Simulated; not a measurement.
# Si_Ca (+2) in a 80-atom cell of CaMg3Si4O12 (C2)

How does the lattice of CaMg3Si4O12 (C2) respond to Si_Ca at charge +2, and which states lie at the filling edge? The model is a cell of 80 host atoms with 1 Ca taken out and 1 Si put in.

Main program and level: unnamed code; plane-wave PAW DFT, PBEsol; relaxation and single points of a defect supercell at fixed charge in a uniform background.

### 1. Set-up

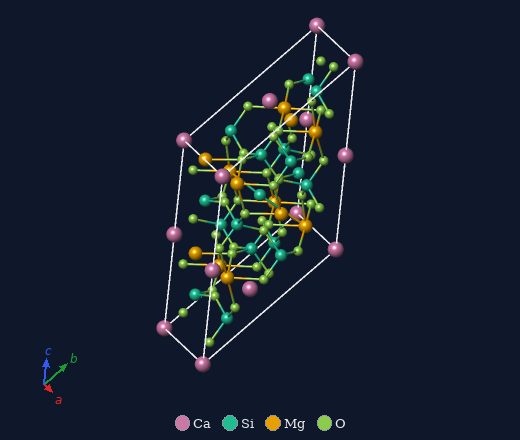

The starting structure, seen slightly off an axis (calcium pink, silicon teal, magnesium orange, oxygen green). Bonds to atoms that aren't drawn are left out. Some periodic images of atoms are drawn too.

The cell holds 80 atoms: 3 Ca, 17 Si, 12 Mg and 48 O. Cell: a = 10.321 Å, b = 9.607 Å, c = 13.176 Å, α = 51.0°, β = 61.9°, γ = 82.7°. It derives from CaMg3Si4O12 (space group C2). Nearest the centre at fractional (0.401, 0.099, 0.901): Si2 at 0.00 Å, O61 at 2.27 Å, O60 at 2.27 Å, O34 at 2.35 Å, O38 at 2.35 Å, O65 at 2.53 Å, O72 at 2.53 Å, O80 at 2.65 Å. The cell carries charge +2.

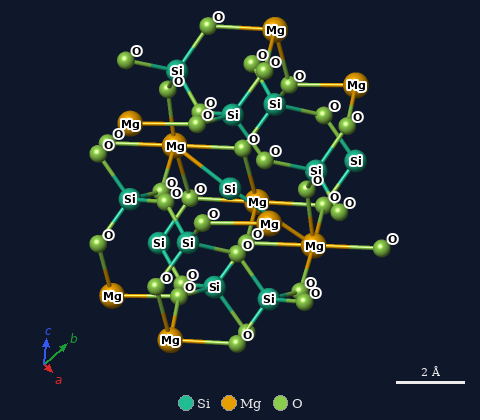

The atoms within 5 Å of the centre.

The host's dielectric constants go in as inputs: principal values (2.94, 2.96, 3.04) for the electrons alone, principal values (7.02, 8.02, 8.51) with the ions, from a response run on this crystal (DFPT, PBEsol) at that run's own cell.

The cell's shortest repeat is 9.6 Å.

### 2. Relaxing the atoms, PBEsol

Each atom starts 0.05 Å or so off its site in a random direction: a symmetric start keeps its symmetry, and would miss off-centre moves and Jahn–Teller distortions. Forces are taken at one point at (¼, ¼, ¼). The cell holds 2 electrons fewer than the neutral one, with a uniform background that keeps it neutral on the whole.

A first try with fixed occupations did not converge (80 cycles in all, 55 s). This run has a Fermi–Dirac width of 0.01 eV.

Contents of qp2.relax_smeared/input.yaml:

```yaml
crystal:
  lattice:
    - [-1.56522574, 8.88673613, 5.01060885]
    - [8.16220748, 0.0, 5.06687067]
    - [9.72743322, 8.88673613, 0.05626182]
  atoms:
    - { symbol: Ca, position: [0.40057932, 0.09942068, 0.40057932] }
    - { symbol: Si, position: [0.40057932, 0.09942068, 0.90057932] }
    - { symbol: Ca, position: [0.90057932, 0.59942068, 0.40057932] }
    - { symbol: Ca, position: [0.90057932, 0.59942068, 0.90057932] }
    - { symbol: Mg, position: [0.20434025, 0.29565975, 0.20434025] }
    - { symbol: Mg, position: [0.20434025, 0.29565975, 0.70434025] }
    - { symbol: Mg, position: [0.70434025, 0.79565975, 0.20434025] }
    - { symbol: Mg, position: [0.70434025, 0.79565975, 0.70434025] }
    - { symbol: Mg, position: [0.04814516, 0.95185484, 0.04814516] }
    - { symbol: Mg, position: [0.04814516, 0.95185484, 0.54814516] }
    - { symbol: Mg, position: [0.54814516, 0.45185484, 0.04814516] }
    - { symbol: Mg, position: [0.54814516, 0.45185484, 0.54814516] }
    - { symbol: Mg, position: [0.37229638, 0.62770362, 0.37229638] }
    - { symbol: Mg, position: [0.37229638, 0.62770362, 0.87229638] }
    - { symbol: Mg, position: [0.87229638, 0.12770362, 0.37229638] }
    - { symbol: Mg, position: [0.87229638, 0.12770362, 0.87229638] }
    - { symbol: Si, position: [0.14703778, 0.34875196, 0.44414835] }
    - { symbol: Si, position: [0.14703778, 0.34875196, 0.94414835] }
    - { symbol: Si, position: [0.64703778, 0.84875196, 0.44414835] }
    - { symbol: Si, position: [0.64703778, 0.84875196, 0.94414835] }
    - { symbol: Si, position: [0.44414835, 0.06006191, 0.14703778] }
    - { symbol: Si, position: [0.44414835, 0.06006191, 0.64703778] }
    - { symbol: Si, position: [0.94414835, 0.56006191, 0.14703778] }
    - { symbol: Si, position: [0.94414835, 0.56006191, 0.64703778] }
    - { symbol: Si, position: [0.10340743, 0.90791398, 0.30247224] }
    - { symbol: Si, position: [0.10340743, 0.90791398, 0.80247224] }
    - { symbol: Si, position: [0.60340743, 0.40791398, 0.30247224] }
    - { symbol: Si, position: [0.60340743, 0.40791398, 0.80247224] }
    - { symbol: Si, position: [0.30247224, 0.68620635, 0.10340743] }
    - { symbol: Si, position: [0.30247224, 0.68620635, 0.60340743] }
    - { symbol: Si, position: [0.80247224, 0.18620635, 0.10340743] }
    - { symbol: Si, position: [0.80247224, 0.18620635, 0.60340743] }
    - { symbol: O, position: [0.18391684, 0.2127018, 0.4063647] }
    - { symbol: O, position: [0.18391684, 0.2127018, 0.9063647] }
    - { symbol: O, position: [0.68391684, 0.7127018, 0.4063647] }
    - { symbol: O, position: [0.68391684, 0.7127018, 0.9063647] }
    - { symbol: O, position: [0.4063647, 0.19701666, 0.18391684] }
    - { symbol: O, position: [0.4063647, 0.19701666, 0.68391684] }
    - { symbol: O, position: [0.9063647, 0.69701666, 0.18391684] }
    - { symbol: O, position: [0.9063647, 0.69701666, 0.68391684] }
    - { symbol: O, position: [0.06554872, 0.04019463, 0.3446763] }
    - { symbol: O, position: [0.06554872, 0.04019463, 0.8446763] }
    - { symbol: O, position: [0.56554872, 0.54019463, 0.3446763] }
    - { symbol: O, position: [0.56554872, 0.54019463, 0.8446763] }
    - { symbol: O, position: [0.3446763, 0.54958035, 0.06554872] }
    - { symbol: O, position: [0.3446763, 0.54958035, 0.56554872] }
    - { symbol: O, position: [0.8446763, 0.04958035, 0.06554872] }
    - { symbol: O, position: [0.8446763, 0.04958035, 0.56554872] }
    - { symbol: O, position: [0.23958827, 0.37304052, 0.00408905] }
    - { symbol: O, position: [0.23958827, 0.37304052, 0.50408905] }
    - { symbol: O, position: [0.73958827, 0.87304052, 0.00408905] }
    - { symbol: O, position: [0.73958827, 0.87304052, 0.50408905] }
    - { symbol: O, position: [0.00408905, 0.38328216, 0.23958827] }
    - { symbol: O, position: [0.00408905, 0.38328216, 0.73958827] }
    - { symbol: O, position: [0.50408905, 0.88328216, 0.23958827] }
    - { symbol: O, position: [0.50408905, 0.88328216, 0.73958827] }
    - { symbol: O, position: [0.01344268, 0.90595329, 0.23249688] }
    - { symbol: O, position: [0.01344268, 0.90595329, 0.73249688] }
    - { symbol: O, position: [0.51344268, 0.40595329, 0.23249688] }
    - { symbol: O, position: [0.51344268, 0.40595329, 0.73249688] }
    - { symbol: O, position: [0.23249688, 0.84810715, 0.01344268] }
    - { symbol: O, position: [0.23249688, 0.84810715, 0.51344268] }
    - { symbol: O, position: [0.73249688, 0.34810715, 0.01344268] }
    - { symbol: O, position: [0.73249688, 0.34810715, 0.51344268] }
    - { symbol: O, position: [0.45978569, 0.79368823, 0.05974129] }
    - { symbol: O, position: [0.45978569, 0.79368823, 0.55974129] }
    - { symbol: O, position: [0.95978569, 0.29368823, 0.05974129] }
    - { symbol: O, position: [0.95978569, 0.29368823, 0.55974129] }
    - { symbol: O, position: [0.05974129, 0.68678478, 0.45978569] }
    - { symbol: O, position: [0.05974129, 0.68678478, 0.95978569] }
    - { symbol: O, position: [0.55974129, 0.18678478, 0.45978569] }
    - { symbol: O, position: [0.55974129, 0.18678478, 0.95978569] }
    - { symbol: O, position: [0.28693546, 0.96796815, 0.1809872] }
    - { symbol: O, position: [0.28693546, 0.96796815, 0.6809872] }
    - { symbol: O, position: [0.78693546, 0.46796815, 0.1809872] }
    - { symbol: O, position: [0.78693546, 0.46796815, 0.6809872] }
    - { symbol: O, position: [0.1809872, 0.56410919, 0.28693546] }
    - { symbol: O, position: [0.1809872, 0.56410919, 0.78693546] }
    - { symbol: O, position: [0.6809872, 0.06410919, 0.28693546] }
    - { symbol: O, position: [0.6809872, 0.06410919, 0.78693546] }
  host:
    repeats: [1, 1, 1]
    atoms:
      - { symbol: Ca, position: [0.40057932, 0.09942068, 0.40057932] }
      - { symbol: Ca, position: [0.40057932, 0.09942068, 0.90057932] }
      # ... 78 more atoms of the perfect host
total_charge: 2
basis:
  ecutwfc: 420
  xc_grid: 2
hamiltonian:
  xc: pbesol
kpoints:
  mp_grid: { grid: [1, 1, 1], shift: [0.25, 0.25, 0.25] }
scf:
  occupations: { method: fermi_dirac, width: 0.01 }
  max_iter: 80
output:
  forces: true
  charged_corrections:
    epsilon: [[2.95, 0.0, 0.03], [0.0, 2.96, 0.0], [0.03, 0.0, 3.03]]
    static_epsilon: [[8.32, 0.0, -0.49], [0.0, 8.02, 0.0], [-0.49, 0.0, 7.21]]
    defect_position: [0.400579, 0.099421, 0.900579]
relax:
  f_tol: 0.02
  max_steps: 80
  random_displacement: { amplitude: 0.05, seed: 9788 }
checkpoint:
  write: "../qp2.relax_smeared.run"
  compress: false
  write_wavefunctions: true
  write_every: 100000
```

Run with:

```
$ dft run input.yaml --threads 4 --pin off --max-ram 7536MiB --backend cpu --events-out ev --progress --plain --runs-dir out
```

Numbers of over 12 decimals in the logs are rounded to 6 here.

The log of the run:

```text
[... repeated set-up lines and file paths are left out, and long positions are rounded to six places ...]
Engine: dft, aarch64-unknown-linux-gnu
Pseudopotentials: kind: paw
Pseudopotential: Ca, paw, valence charge 10, recommended cutoff 420 eV (normal), Ca.paw
Pseudopotential: Si, paw, valence charge 4, recommended cutoff 420 eV (normal), Si.paw
Pseudopotential: Mg, paw, valence charge 10, recommended cutoff 420 eV (normal), Mg.paw
Pseudopotential: O, paw, valence charge 6, recommended cutoff 420 eV (normal), O.paw
Functional definition: PBEsol
  exchange = pbesol_x
  correlation = pbesol_c
Crystal: 80 atoms, lattice volume = 867.851 Å³
Basis set: ecut = 420 eV, 16945 PW (Γ), exchange–correlation on 144×144×180 points (8 copies of the dense FFT grid, shifted against one another)
Bands: 332, of which v1, the nominal top of the filled ones, is band 252 counted from 1 (251 counted from 0)
Symmetry: 1 space group operations
k-points: 1
Non-local potential: Ca, projectors of the file, l = 0: 3, l = 1: 2, l = 2: 2
Non-local potential: Si, projectors of the file, l = 0: 2, l = 1: 2, l = 2: 2
Non-local potential: Mg, projectors of the file, l = 0: 3, l = 1: 2, l = 2: 1
Non-local potential: O, projectors of the file, l = 0: 2, l = 1: 2, l = 2: 1
PAW form: soft (Blöchl's): semilocal exchange-correlation on the pseudo side does not see the compensation charge
PAW frozen core: Ca, regenerated for the run's functional, and the local potential with it (the file was generated under x = pbe(κ = 0.804, μ = 0.219515), c = pbe(β = 0.066725))
PAW frozen core: Si, regenerated for the run's functional, and the local potential with it (the file was generated under x = pbe(κ = 0.804, μ = 0.219515), c = pbe(β = 0.066725))
PAW frozen core: Mg, regenerated for the run's functional, and the local potential with it (the file was generated under x = pbe(κ = 0.804, μ = 0.219515), c = pbe(β = 0.066725))
PAW frozen core: O, regenerated for the run's functional, and the local potential with it (the file was generated under x = pbe(κ = 0.804, μ = 0.219515), c = pbe(β = 0.066725))
PAW one-centre angular grid: Ca, 110 points (default); XC on 64 Gauss nodes
PAW one-centre angular grid: Si, 110 points (default); XC on 64 Gauss nodes
PAW one-centre angular grid: Mg, 110 points (default); XC on 64 Gauss nodes
PAW one-centre angular grid: O, 110 points (default); XC on 64 Gauss nodes
Initial density: superposition of atomic densities (neutral atoms scaled as one to the charged cell's electrons: chi_scale 0, normalization atom), corrected by the library's trained network
Initial wavefunctions: pseudopotential atomic-orbital guess
Functional: x = pbesol(κ = 0.804, μ = 0.123457), c = pbesol(β = 0.046)
SCF iter   1: F=—  HF=-65928.316371 eV  |F-HF|=—  |Δ(HF+E_count)|=         —  Δρ=1.62e-2  dr2=6.42e0  ethr=1.77e-3  ⟨swp⟩=7.0  Hψ=1533  notcnv=0  defer=59
preconditioner: auto → Resta (q_TF=auto, 2.492 Å⁻¹)  ε∞=3.5  [insulator: Δε(μ)=0.887 eV  Ē_g=15.915 eV  σ=0.010 eV  W_gap=1.00  n_scr=216 (ndim 8)  ℏωp=25.3 eV  f_vac=0.004  D(μ)=0.00/eV (n_scr^D=0)  ε∞_Penn≈3.5]
SCF iter   2: F=—  HF=-65926.954424 eV  |F-HF|=—  |Δ(HF+E_count)|=    1.36e0  Δρ=7.27e-3  dr2=1.35e0  ethr=1.27e-3  ⟨swp⟩=3.0  Hψ=391  notcnv=0  defer=75
SCF iter   3: F=—  HF=-65927.411317 eV  |F-HF|=—  |Δ(HF+E_count)|=   4.57e-1  Δρ=2.39e-2  dr2=9.73e0  ethr=2.67e-4  ⟨swp⟩=4.0  Hψ=408  notcnv=0  defer=75  recentre
SCF iter   4: F=—  HF=-65926.935527 eV  |F-HF|=—  |Δ(HF+E_count)|=   4.76e-1  Δρ=1.98e-2  dr2=7.00e0  ethr=2.67e-4  ⟨swp⟩=2.0  Hψ=386  notcnv=0  defer=75
SCF iter   5: F=—  HF=-65926.912588 eV  |F-HF|=—  |Δ(HF+E_count)|=   2.29e-2  Δρ=9.92e-3  dr2=1.73e0  ethr=2.67e-4  ⟨swp⟩=3.0  Hψ=287  notcnv=0  defer=75
SCF iter   6: F=—  HF=-65926.735962 eV  |F-HF|=—  |Δ(HF+E_count)|=   1.77e-1  Δρ=6.26e-3  dr2=5.02e-1  ethr=2.67e-4  ⟨swp⟩=2.0  Hψ=263  notcnv=0  defer=75
SCF iter   7: F=—  HF=-65926.734358 eV  |F-HF|=—  |Δ(HF+E_count)|=   1.60e-3  Δρ=6.17e-3  dr2=6.94e-1  ethr=9.96e-5  ⟨swp⟩=1.0  Hψ=382  notcnv=0  defer=75
SCF iter   8: F=—  HF=-65926.708466 eV  |F-HF|=—  |Δ(HF+E_count)|=   2.59e-2  Δρ=6.19e-3  dr2=6.20e-1  ethr=9.96e-5  ⟨swp⟩=2.0  Hψ=261  notcnv=0  defer=75
SCF iter   9: F=—  HF=-65926.696941 eV  |F-HF|=—  |Δ(HF+E_count)|=   1.15e-2  Δρ=3.55e-3  dr2=1.75e-1  ethr=9.96e-5  ⟨swp⟩=1.0  Hψ=257  notcnv=0  defer=75
SCF iter  10: F=—  HF=-65926.692750 eV  |F-HF|=—  |Δ(HF+E_count)|=   4.19e-3  Δρ=4.82e-3  dr2=4.86e-1  ethr=3.48e-5  ⟨swp⟩=1.0  Hψ=257  notcnv=0  defer=75  recentre
SCF iter  11: F=—  HF=-65926.690089 eV  |F-HF|=—  |Δ(HF+E_count)|=   2.66e-3  Δρ=3.56e-3  dr2=2.35e-1  ethr=3.48e-5  ⟨swp⟩=2.0  Hψ=261  notcnv=0  defer=75
SCF iter  12: F=—  HF=-65926.684034 eV  |F-HF|=—  |Δ(HF+E_count)|=   6.06e-3  Δρ=4.97e-4  dr2=3.50e-3  ethr=3.48e-5  ⟨swp⟩=1.0  Hψ=257  notcnv=0  defer=75
SCF iter  13: F=—  HF=-65926.684345 eV  |F-HF|=—  |Δ(HF+E_count)|=   3.11e-4  Δρ=9.16e-4  dr2=1.45e-2  ethr=6.94e-7  ⟨swp⟩=2.0  Hψ=333  notcnv=0  defer=75
SCF iter  14: F=—  HF=-65926.684064 eV  |F-HF|=—  |Δ(HF+E_count)|=   2.81e-4  Δρ=1.79e-4  dr2=5.89e-4  ethr=6.94e-7  ⟨swp⟩=1.0  Hψ=257  notcnv=0  defer=75
[...]
greatest PAW one-centre occupation: 1.000 electrons in one spin orbital (limit 2), on the Mg atom at site 11 (counted from 0), in its partial waves of l = 0
relax step   1: F+E_penalty+E_count = -65926.68405127 eV  Δ(F+E_penalty+E_count) = +0.000e0 eV  max|allowed force component| = 3.756e0 eV/Å  Δτ_max = 0.0000 Å  (18 SCF iters, dr2 threshold 1.00e-5 eV, accepted)
[...]
relax step   2: F+E_penalty+E_count = -65929.51004967 eV  Δ(F+E_penalty+E_count) = -2.826e0 eV  max|allowed force component| = 2.833e0 eV/Å  Δτ_max = 0.1434 Å  (11 SCF iters, dr2 threshold 1.00e-4 eV, accepted)
relax step   3: F+E_penalty+E_count = -65932.62181067 eV  Δ(F+E_penalty+E_count) = -3.112e0 eV  max|allowed force component| = 3.345e0 eV/Å  Δτ_max = 0.1964 Å  (6 SCF iters, dr2 threshold 1.00e-4 eV, accepted)
relax step   4: F+E_penalty+E_count = -65934.37173362 eV  Δ(F+E_penalty+E_count) = -1.750e0 eV  max|allowed force component| = 2.415e0 eV/Å  Δτ_max = 0.2000 Å  (6 SCF iters, dr2 threshold 1.00e-4 eV, accepted)
relax step   5: F+E_penalty+E_count = -65935.25809827 eV  Δ(F+E_penalty+E_count) = -8.864e-1 eV  max|allowed force component| = 1.210e0 eV/Å  Δτ_max = 0.2000 Å  (6 SCF iters, dr2 threshold 1.00e-4 eV, accepted)
relax step   6: F+E_penalty+E_count = -65935.74567453 eV  Δ(F+E_penalty+E_count) = -4.876e-1 eV  max|allowed force component| = 1.329e0 eV/Å  Δτ_max = 0.1958 Å  (6 SCF iters, dr2 threshold 1.00e-4 eV, accepted)
relax step   7: F+E_penalty+E_count = -65935.94486193 eV  Δ(F+E_penalty+E_count) = -1.992e-1 eV  max|allowed force component| = 2.982e-1 eV/Å  Δτ_max = 0.2000 Å  (6 SCF iters, dr2 threshold 1.00e-4 eV, accepted)
relax step   8: F+E_penalty+E_count = -65935.98209746 eV  Δ(F+E_penalty+E_count) = -3.724e-2 eV  max|allowed force component| = 1.243e-1 eV/Å  Δτ_max = 0.0408 Å  (6 SCF iters, dr2 threshold 5.56e-6 eV, accepted)
relax step   9: F+E_penalty+E_count = -65935.99121343 eV  Δ(F+E_penalty+E_count) = -9.116e-3 eV  max|allowed force component| = 4.122e-2 eV/Å  Δτ_max = 0.0250 Å  (6 SCF iters, dr2 threshold 9.66e-7 eV, accepted)
[...]
relax step  10: F+E_penalty+E_count = -65935.99274452 eV  Δ(F+E_penalty+E_count) = -1.531e-3 eV  max|allowed force component| = 1.003e-2 eV/Å  Δτ_max = 0.0079 Å  (7 SCF iters, accepted)
NSCF: frozen V_eff on 1 k-points
the band table was solved once a step of the walk had ended and its energy, with any forces and stress, was formed, with the checks that follow a solve (1365 applications of the Hamiltonian). They found nothing against the state; [...]
SCF converged after 7 iterations
Free energy (F): -65935.992745 eV
Harris-Foulkes:  -65935.992745 eV  (|F-HF|=2.18e-10)
Internal energy: -65935.992745 eV  (E = F + TS)
E sigma→0 (E₀):  -65935.992745 eV
Fermi energy:    8.007408 eV
--- Per-component energies (eV) ---
  E_band       = -4752.583792
  E_kinetic    = 11026.108857
  E_local      = -39753.439802  (includes V_loc(G=0)·N_el)
  E_nonlocal   = 4065.951565
  E_hartree    = 14252.317069
  E_xc         = -5216.378333
  E_vxc        = -6292.912653  (∫ρ·V_xc dr)
  E_paw        = -21708.627318  (= ΣΔE_a)
  E_vpaw       = -2303.046882  (= ΣTr[D̂ρ^β])
  E_aug_tail   = 0.121053  (compensation charges beyond the density's cutoff)
  E_ewald      = -28605.338917
  E_core_change = 3.293081  (= ΣΔE_core)
  E_smearing   = -0.000000  (= −TS)
  E_closure    = -0.000000  (closes the sum)
  E_deformation_potential = 30.553784  (in the stress; not in F)
  Σ components = -65935.992745   (vs F -65935.992745, Δ=0.00e0)
--- Forces (eV/Å), atoms counted from 1 ---
  atom   1  Ca     0.00064661    -0.00331403    -0.00269649
  atom   2  Si     0.00046987     0.01003144    -0.00163347
  [... 25 atoms left out ...]
  atom  28  Si    -0.00178526    -0.00124798    -0.00012336
  [... 5 atoms left out ...]
  atom  34  O     -0.00344217     0.00425797     0.00052012
  [... 3 atoms left out ...]
  atom  38  O      0.00623361     0.00025078    -0.00251657
  [... 21 atoms left out ...]
  atom  60  O      0.00451829    -0.00467731     0.00144241
  atom  61  O     -0.00136088    -0.00575988     0.00059284
  [... 3 atoms left out ...]
  atom  65  O     -0.00060532    -0.00077850    -0.00327465
  [... 6 atoms left out ...]
  atom  72  O      0.00247201     0.00042458    -0.00052845
  atom  73  O      0.00203975    -0.00096702     0.00093195
  [... 6 atoms left out ...]
  atom  80  O     -0.00054248     0.00139927     0.00012146
  max |Σ_I F_I| component: 5.31e-5 eV/Å
--- Charged-cell corrections in eV (Makov–Payne, q = +2.000 e, ε = [[8.320, 0.000, -0.490], [0.000, 8.020, 0.000], [-0.490, 0.000, 7.210]]) ---
  F (periodic)     = -65935.992745  (uncorrected; the corrections below are reported, never added to it)
  E_corr1          = +1.109606  (monopole, q²α_M/2ε̄L, of the cell on which ε is isotropic)
  F Makov-Payne    = -65934.883138  (F + E_corr1; no measured alignment; for a localised charge, not one spread in a band: unchecked)
  no potential alignment in this run, which stands beside a crystal: run the host's input off dft write-host-input, and read the two finished runs by dft place-levels (neither reads a slab, a wire or a sheet, whose cell leaves a vacuum)
--- Band table (eV) ---
  k-point 0: bands = ["-66.8456", "-66.7870", "-66.7812", "-66.5520", [... 324 left out ...] "16.7870", "16.8241", "16.9546", "16.9638"]
--- Relaxed structure (10 steps of the walk, 10 accepted, 0 SCFs on fresh bases) ---
  F+E_penalty+E_count = -65935.99274452 eV   max|allowed force component| = 1.003e-2 eV/Å
  atoms:
    - { symbol: Ca, position: [0.396961, 0.101916, 0.400624] }
    - { symbol: Si, position: [0.355241, 0.145585, 0.854855] }
    [... 25 atoms left out ...]
    - { symbol: Si, position: [0.592400, 0.371508, 0.826649] }
    [... 5 atoms left out ...]
    - { symbol: O, position: [0.195800, 0.213406, 0.901286] }
    [... 3 atoms left out ...]
    - { symbol: O, position: [0.402233, 0.190772, 0.695335] }
    [... 21 atoms left out ...]
    - { symbol: O, position: [0.484521, 0.306490, 0.790773] }
    - { symbol: O, position: [0.290904, 0.919529, -0.015724] }
    [... 3 atoms left out ...]
    - { symbol: O, position: [0.476371, 0.776714, 0.078944] }
    [... 6 atoms left out ...]
    - { symbol: O, position: [0.579075, 0.169043, 0.976337] }
    - { symbol: O, position: [0.291384, 0.935289, 0.209349] }
    [... 6 atoms left out ...]
    - { symbol: O, position: [0.709038, 0.065152, 0.791142] }
```

Wall time 2 min (4 threads of Arm Neoverse V2, shared host); peak memory 2 GiB; 7.6 min of CPU time.

[end of part 1 of 2]

[Logs are printed without paths, hosts, clocks, repeated set-up lines and the standing remarks that a program may print on its own settings, such as how far it seeks lower states.]

[Hosts, paths, dates, database ids (printed as entryN), source tags and the programs' standing remarks are cut or masked in the printed files.]

[A defect's name tells the site on which it was built; relaxed atoms can leave that site.]

[For some hosts the program warned that the k-mesh of the response run may be too coarse for force constants and the static dielectric constant; such warnings are not shown here.]
